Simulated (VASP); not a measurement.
**YN: dielectric calculation**

The run: dielectric calculation of YN (Fm-3m, 2 atoms in the cell). Method and program: Kohn-Sham DFT of a periodic cell, PBE, VASP PAW PBE potentials, recommended, no spin polarisation (VASP 6.6.1).

The structure derives from an entry of the Crystallography Open Database. It belongs to a series of runs on one base structure; here: grid = ENCUT=280 k=7x7x7 EDIFF=1e-08 PREC=Accurate LREAL=False SIGMA=0.01.

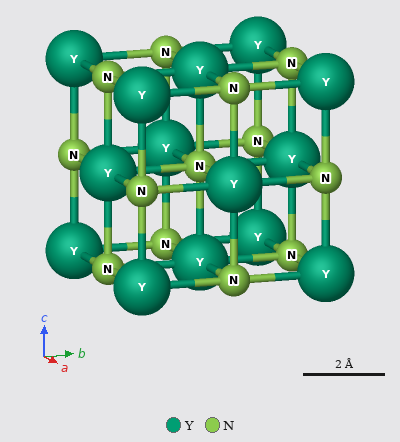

Figure 1. The structure as given in the input (ball-and-stick view of the cell 4 times as large as that of the calculation, set on its symmetry axes, seen slightly off an axis). Near neighbours in the crystal (not all of them lie inside the picture): Y has 6 N at 2.44 Å; N has 6 Y at 2.44 Å.

### INCAR
```
SYSTEM = YN
PREC = Accurate
ENCUT = 280
EDIFF = 1E-8
ISMEAR = 0
SIGMA = 0.01
LREAL = .False.
LASPH = .True.
NELM = 100
ALGO = Normal
ISIF = 2
LWAVE = .False.
LCHARG = .False.
GGA = PE
LEPSILON = .True.
```

### KPOINTS
```
regular mesh
0
Gamma
  7 7 7
  0 0 0
```

### POSCAR
```
YN
1.0
    0.0000000000      2.4385000000      2.4385000000
    2.4385000000      0.0000000000      2.4385000000
    2.4385000000      2.4385000000      0.0000000000
Y N
1 1
Direct
    0.0000000000      0.0000000000      0.0000000000
    0.5000000000      0.5000000000      0.5000000000
```

Machine: 1 thread of Intel Xeon (Sapphire Rapids), 128 GiB of memory available, shared host.

Launch command:
```bash
cat potpaw_PBE.64/Y_sv/POTCAR potpaw_PBE.64/N/POTCAR > POTCAR
mpirun -np 1 vasp_std > vasp.out
```

### OSZICAR
```
N       E                     dE             d eps       ncg     rms          rms(c)
DAV:   1     0.301942974918E+02    0.30194E+02   -0.60828E+03   492   0.841E+02
DAV:   2    -0.196351473088E+02   -0.49829E+02   -0.46379E+02   640   0.184E+02
DAV:   3    -0.213454842723E+02   -0.17103E+01   -0.16998E+01   600   0.304E+01
DAV:   4    -0.213928908825E+02   -0.47407E-01   -0.47388E-01   608   0.482E+00
DAV:   5    -0.213938397288E+02   -0.94885E-03   -0.94883E-03   612   0.574E-01    0.324E+01
DAV:   6    -0.183538624669E+02    0.30400E+01   -0.14439E+01   528   0.271E+01    0.326E+01
DAV:   7    -0.182200058935E+02    0.13386E+00   -0.94724E-01   592   0.729E+00    0.232E+01
DAV:   8    -0.182020386392E+02    0.17967E-01   -0.20493E-01   608   0.417E+00    0.633E+00
DAV:   9    -0.181952861849E+02    0.67525E-02   -0.24509E-02   568   0.137E+00    0.880E-01
DAV:  10    -0.181954454193E+02   -0.15923E-03   -0.66692E-04   584   0.244E-01    0.564E-01
[... 169 further cycles ...]
RMM:   6    -0.201446384361E+01   -0.14083E-02   -0.12906E-03  2125   0.138E-01    0.363E-02
RMM:   7    -0.201489236925E+01   -0.42853E-03    0.26787E-04  2051   0.444E-02    0.192E-02
RMM:   8    -0.201549571619E+01   -0.60335E-03   -0.14044E-03  1962   0.249E-02    0.733E-03
RMM:   9    -0.201547929928E+01    0.16417E-04   -0.43012E-04  2103   0.890E-03    0.308E-03
RMM:  10    -0.201546059232E+01    0.18707E-04   -0.42069E-04  2126   0.386E-03    0.549E-04
RMM:  11    -0.201546674216E+01   -0.61498E-05   -0.13783E-04  2169   0.161E-03    0.137E-04
RMM:  12    -0.201546923004E+01   -0.24879E-05   -0.12221E-04  2073   0.677E-04    0.175E-04
RMM:  13    -0.201546985432E+01   -0.62428E-06   -0.23916E-05  1867   0.352E-04    0.775E-05
RMM:  14    -0.201547024292E+01   -0.38860E-06   -0.30027E-05  1716   0.208E-04    0.108E-05
RMM:  15    -0.201547022012E+01    0.22797E-07   -0.41252E-06  1214   0.142E-04    0.807E-06
```

### Parts of OUTCAR
```
SYSTEM = YN
   PREC = Accurate
   ENCUT = 280
   EDIFF = 1E-8
   ISMEAR = 0
   LREAL = .False.
   LASPH = .True.
   NELM = 100
   ISIF = 2
   GGA = PE
   LEPSILON = .True.

 Found     20 irreducible k-points:

 Following reciprocal coordinates:
            Coordinates               Weight
  0.000000  0.000000  0.000000      1.000000
  0.142857  0.000000  0.000000      8.000000
  0.285714  0.000000  0.000000      8.000000
  0.428571  0.000000  0.000000      8.000000
  0.142857  0.142857  0.000000      6.000000
  0.285714  0.142857  0.000000     24.000000
   k-points           NKPTS =     20   k-points in BZ     NKDIM =     20   number of bands    NBANDS=     12
   number of dos      NEDOS =    301   number of ions     NIONS =      2
   total plane-waves  NPLWV =   8000
   dimension x,y,z NGX =    20 NGY =   20 NGZ =   20
   dimension x,y,z NGXF=    40 NGYF=   40 NGZF=   40
   ions per type =               1   1
   NGX,Y,Z   is equivalent  to a cutoff of   9.64,  9.64,  9.64 a.u.
   NGXF,Y,Z  is equivalent  to a cutoff of  19.28, 19.28, 19.28 a.u.
 SYSTEM =  YN
   PREC   = accura    normal or accurate (medium, high low for compatibility)
   ISTART =      0    job   : 0-new  1-cont  2-samecut
   ICHARG =      2    charge: 1-file 2-atom 10-const
   ISPIN  =      1    spin polarized calculation?
   LNONCOLLINEAR =      F non collinear calculations
   LSORBIT =      F    spin-orbit coupling
   LASPH  =      T    aspherical Exc in radial PAW
   ENCUT  =  280.0 eV  20.58 Ry    4.54 a.u.   4.71  4.71  4.71*2*pi/ulx,y,z
   NELM   =    100;   NELMIN=  2; NELMDL= -5     # of ELM steps
   EDIFF  = 0.1E-07   stopping-criterion for ELM
   LREAL  =      F    real-space projection
   EDIFFG = 0.1E-06   stopping-criterion for IOM
   NSW    =      0    number of steps for IOM
   IBRION =     -1    ionic relax: 0-MD 1-quasi-New 2-CG
   NFREE  =      0    steps in history (QN), initial steepest desc. (CG)
   ISIF   =      2    stress and relaxation
   ISYM   =      2    0-nonsym 1-usesym 2-fastsym
   POTIM  = 0.5000    time-step for ionic-motion
   TEBEG  =    0.0;   TEEND  =   0.0 temperature during run
   PSTRESS=    0.0 pullay stress
   NELECT =      16.0000    total number of electrons
   NUPDOWN=      -1.0000    fix difference up-down
   EMIN   =  10.00;   EMAX   =-10.00  energy-range for DOS
   EFERMI =   0.00;   METHOD = LEGACY
   ISMEAR =     0;   SIGMA  =   0.01  broadening in eV -4-tet -1-fermi 0-gaus
   EFERMI_NEDOS =   21; number of points for ismear=-14 and -15
   IALGO  =     38    algorithm
   IMIX   =      4    mixing-type and parameters
     AMIX     =   0.40;   BMIX     =  1.00
     AMIX_MAG =   1.60;   BMIX_MAG =  1.00
  volume/ion in A,a.u.               =      14.50        97.85
  Fermi-wavevector in a.u.,A,eV,Ry     =   1.342710  2.537353 24.529520  1.802869
  Thomas-Fermi vector in A             =   2.470842
   LORBIT       =      0    0 simple, 1 ext, 2 COOP (PROOUT), +10 PAW based schemes
   GGA     = PE    functional components
   LHFCALC =     F    Hartree Fock is set to
   AEXX    =    0.0000 exact exchange contribution
   IVDW    =     0    specifies the selected vdW correction
   LEPSILON=     T    determine dielectric tensor
   LRPA    =     F    only Hartree local field effects (RPA)
 non-spin polarized calculation
 Gauss-broadening in eV      SIGMA  =   0.01
  energy-cutoff  :      280.00
  volume of cell :       29.00
 maximum number of plane-waves:       331
   NGX =  9   NGY =  9   NGZ =  9

--------------------------------------- Ionic step        1  -------------------------------------------

 number of electron      16.0000004 magnetization

 E-fermi :   4.2468     XC(G=0): -11.2876     alpha+bet :-13.5228

 val. band max:        4.1768234450   @ k =   0.0000   0.0000   0.0000
 cond. band min:       4.4992621375   @ k =   0.4286   0.4286   0.0000
 fundamental gap:      0.3224386925
 Fermi energy:         4.2468198112

 k-point     1 :       0.0000    0.0000    0.0000
  band No.  band energies     occupation
      1     -36.5651      2.00000
      2     -16.2065      2.00000
      3     -16.2065      2.00000
      4     -16.2065      2.00000
      5      -8.9017      2.00000
      6       4.1768      2.00000
      7       4.1768      2.00000
      8       4.1768      2.00000
      9       7.3737      0.00000
     10       7.3737      0.00000
     11       7.3737      0.00000
     12       8.3588      0.00000

 k-point     2 :       0.1429    0.0000    0.0000
  band No.  band energies     occupation
      1     -36.5420      2.00000
      2     -16.4563      2.00000
      3     -16.2224      2.00000
      4     -16.2224      2.00000
      5      -8.5535      2.00000
      6       3.0998      2.00000
      7       3.5996      2.00000
      8       3.5996      2.00000
      9       7.5215      0.00000
     10       7.8618      0.00000
     11       7.8618      0.00000
     12       9.4748      0.00000

 k-point     3 :       0.2857    0.0000    0.0000
  band No.  band energies     occupation
      1     -36.4897      2.00000
      2     -16.9601      2.00000
      3     -16.2584      2.00000
      4     -16.2584      2.00000
      5      -7.8082      2.00000
      6       1.3921      2.00000
      7       2.6251      2.00000
      8       2.6251      2.00000
      9       8.1489      0.00000
     10       9.0798      0.00000
     11       9.0798      0.00000
     12      11.2174      0.00000

 k-point     4 :       0.4286    0.0000    0.0000
  band No.  band energies     occupation
      1     -36.4473      2.00000
      2     -17.3214      2.00000
      3     -16.2870      2.00000
      4     -16.2870      2.00000
      5      -7.2152      2.00000
      6       0.2693      2.00000
      7       2.0292      2.00000
      8       2.0293      2.00000
      9       9.4957      0.00000
     10      10.4061      0.00000
     11      10.4061      0.00000
     12      11.3688      0.00000

 k-point     5 :       0.1429    0.1429    0.0000
  band No.  band energies     occupation
      1     -36.5344      2.00000
      2     -16.4437      2.00000
      3     -16.2699      2.00000
      4     -16.2699      2.00000
      5      -8.4974      2.00000
      6       2.5029      2.00000
      7       3.9208      2.00000
      8       3.9208      2.00000
      9       6.5537      0.00000
     10       8.5399      0.00000
     11       8.5399      0.00000
     12       9.0101      0.00000

 k-point     6 :       0.2857    0.1429    0.0000
  band No.  band energies     occupation
      1     -36.4920      2.00000
      2     -16.8039      2.00000
      3     -16.3254      2.00000
      4     -16.3080      2.00000
      5      -8.0369      2.00000
      6       1.5967      2.00000
      7       3.0520      2.00000
      8       3.3266      2.00000
      9       6.6211      0.00000
     10       9.5319      0.00000
     11       9.6779      0.00000
     12      10.2585      0.00000

 [... further k-points ...]

  FORCE on cell =-STRESS in cart. coord.  units (eV):
  Direction    XX          YY          ZZ          XY          YZ          ZX
  --------------------------------------------------------------------------------------
  -------------------------------------------------------------------------------------
  Total       -2.9956279     -2.9956279     -2.9956279      0.0000000      0.0000000      0.0000000
  in kB     -165.5008285   -165.5008285   -165.5008285      0.0000000      0.0000000      0.0000000
  external PRESSURE =    -165.5008285 kB  Pullay stress =       0.0000000 kB

 VOLUME and BASIS-vectors are now :
 -----------------------------------------------------------------------------
  energy-cutoff  :      280.00
  volume of cell :       29.00
      direct lattice vectors                 reciprocal lattice vectors
     0.000000000  2.438500000  2.438500000    -0.205044084  0.205044084  0.205044084
     2.438500000  0.000000000  2.438500000     0.205044084 -0.205044084  0.205044084
     2.438500000  2.438500000  0.000000000     0.205044084  0.205044084 -0.205044084

 POSITION                                       TOTAL-FORCE (eV/Angst)
 -----------------------------------------------------------------------------------
      0.00000      0.00000      0.00000         0.000000      0.000000      0.000000
      2.43850      2.43850      2.43850        -0.000000     -0.000000     -0.000000
 -----------------------------------------------------------------------------------
    total drift:                                0.000000     -0.000000      0.000000

  FREE ENERGIE OF THE ION-ELECTRON SYSTEM (eV)
  ---------------------------------------------------
  free  energy   TOTEN  =       -18.1955632227 eV

  energy  without entropy=      -18.1955632227  energy(sigma->0) =      -18.19556322

 HEAD OF MICROSCOPIC STATIC DIELECTRIC TENSOR (INDEPENDENT PARTICLE, excluding Hartree and local field effects)
 ------------------------------------------------------
          25.505755    -0.000000     0.000000
           0.000000    25.505755     0.000000
          -0.000000    -0.000000    25.505755
 ------------------------------------------------------

 Free energy of the ion-electron system (eV)
  ---------------------------------------------------
  ---------------------------------------------------
  free energy    TOTEN  =        -2.01547266 eV

  energy without entropy =       -2.01547266

------------------------ aborting loop because EDIFF is reached ----------------------------------------

--------------------------------------- Ionic step        2  -------------------------------------------

------------------------ aborting loop because EDIFF is reached ----------------------------------------

--------------------------------------- Ionic step        3  -------------------------------------------

 Free energy of the ion-electron system (eV)
  ---------------------------------------------------
  ---------------------------------------------------
  free energy    TOTEN  =        -2.01547022 eV

  energy without entropy =       -2.01547022

------------------------ aborting loop because EDIFF is reached ----------------------------------------

 PIEZOELECTRIC TENSOR FIELD DIRECTION 3  (e Angst)
 -----------------------------------------------------------------------------
     0.00183  0.00000 -0.00000           ( -0.00002  0.00000 -0.00000)
     0.00000  0.00183  0.00000           (  0.00000 -0.00002  0.00000)
    -0.00000  0.00000 -0.00465           ( -0.00000  0.00000  0.00003)

 PIEZOELECTRIC TENSOR FIELD DIRECTION 3  (C/m^2)
 -----------------------------------------------------------------------------
     0.00101  0.00000 -0.00000
     0.00000  0.00101  0.00000
    -0.00000  0.00000 -0.00257

 MACROSCOPIC STATIC DIELECTRIC TENSOR (including local field effects in DFT)
 ------------------------------------------------------
          25.133309     0.000000    -0.000000
           0.000000    25.133309    -0.000000
           0.000000    -0.000000    25.133309
 ------------------------------------------------------

 PIEZOELECTRIC TENSOR (including local field effects)  for field in x, y, z        (e  Angst)
          XX          YY          ZZ          XY          YZ          ZX
  --------------------------------------------------------------------------------
  x     0.00000     0.00000     0.00000     0.00000     0.00000     0.00000
  y     0.00000     0.00000     0.00000     0.00000     0.00000     0.00000
  z     0.00000     0.00000     0.00000     0.00000     0.00000     0.00000

 PIEZOELECTRIC TENSOR (including local field effects)  for field in x, y, z        (C/m^2)
          XX          YY          ZZ          XY          YZ          ZX
  --------------------------------------------------------------------------------
  x     0.00000     0.00000     0.00000     0.00000     0.00000     0.00000
  y     0.00000     0.00000     0.00000     0.00000     0.00000     0.00000
  z     0.00000     0.00000     0.00000     0.00000     0.00000     0.00000

 BORN EFFECTIVE CHARGES (including local field effects) (in |e|, cummulative output)
 ---------------------------------------------------------------------------------
 ion    1
    1     6.15193    -0.00000     0.00000
    2     0.00000     6.15193     0.00000
    3    -0.00000    -0.00000     6.15193
 ion    2
    1    -6.15193     0.00000    -0.00000
    2    -0.00000    -6.15193    -0.00000
    3     0.00000     0.00000    -6.15193
```

### CONTCAR
```
YN
   1.00000000000000
     0.0000000000000000    2.4384999999999999    2.4384999999999999
     2.4384999999999999    0.0000000000000000    2.4384999999999999
     2.4384999999999999    2.4384999999999999    0.0000000000000000
  Y               N
     1     1
Direct
     0.0000000000000000    0.0000000000000000    0.0000000000000000
     0.5000000000000000    0.5000000000000000    0.5000000000000000

  0.00000000E+00  0.00000000E+00  0.00000000E+00
  0.00000000E+00  0.00000000E+00  0.00000000E+00
```

### Key numbers

```json
{"quantity": "outcome", "value": "converged"}
{"quantity": "space group (tolerance 0.01 Å)", "value": "Fm-3m (225)"}
{"quantity": "electrons treated", "value": "16"}
{"quantity": "Fermi energy of the self-consistent step", "value": "4.247 eV"}
{"quantity": "gap on the k-point mesh", "value": "0.32 eV"}
{"quantity": "ε∞ (xx, yy, zz)", "value": "25.13, 25.13, 25.13"}
{"quantity": "wall time", "value": "78 s"}
{"quantity": "peak memory", "value": "0.14 GiB"}
```

Settings chosen away from the usual ones: grid = ENCUT=280 k=7x7x7 EDIFF=1e-08 PREC=Accurate LREAL=False SIGMA=0.01. The settings depart from the standard set-up of this series, which can bear on the numbers.
